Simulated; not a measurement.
# MgO: infrared lines

MgO, hexagonal, space group P6̄m2 (No. 187), with a = 2.909 Å and c = 2.657 Å. Zone-centre modes computed with PBEsol by linear response (a plane-wave cutoff of 1143 eV and 9 × 9 × 8 k-points), at the computed lattice constants. Each line is drawn with a width of 10 cm⁻¹, chosen for the plot; the lines are those of transverse modes, and the longitudinal ones of polar modes lie higher.

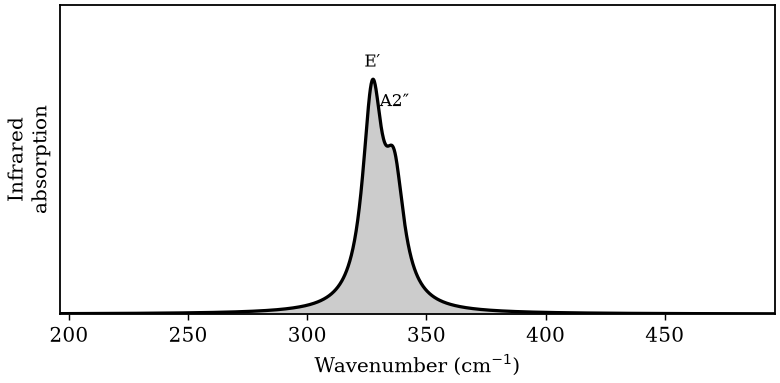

The primitive cell has two atoms, so there are 3 optical modes at the zone centre; they fall on two frequencies. In the infrared spectrum the E′ mode at 327.3 cm⁻¹ is the strongest.

| frequency (cm⁻¹) | modes | symmetry | infrared (strongest = 100) |
| --- | --- | --- | --- |
| 327.3 | 2 | E′ | 100 |
| 336.5 | 1 | A2″ | 56 |

MgO normally takes another structure (Fm3̄m).

The run (DFPT phonons and dynamical quadrupoles, PBEsol, MgO, 2 atoms, k-mesh 9×9×8, cutoff 1142.9 eV) took 6.3 min on 4 threads of Arm Neoverse V1, shared host.
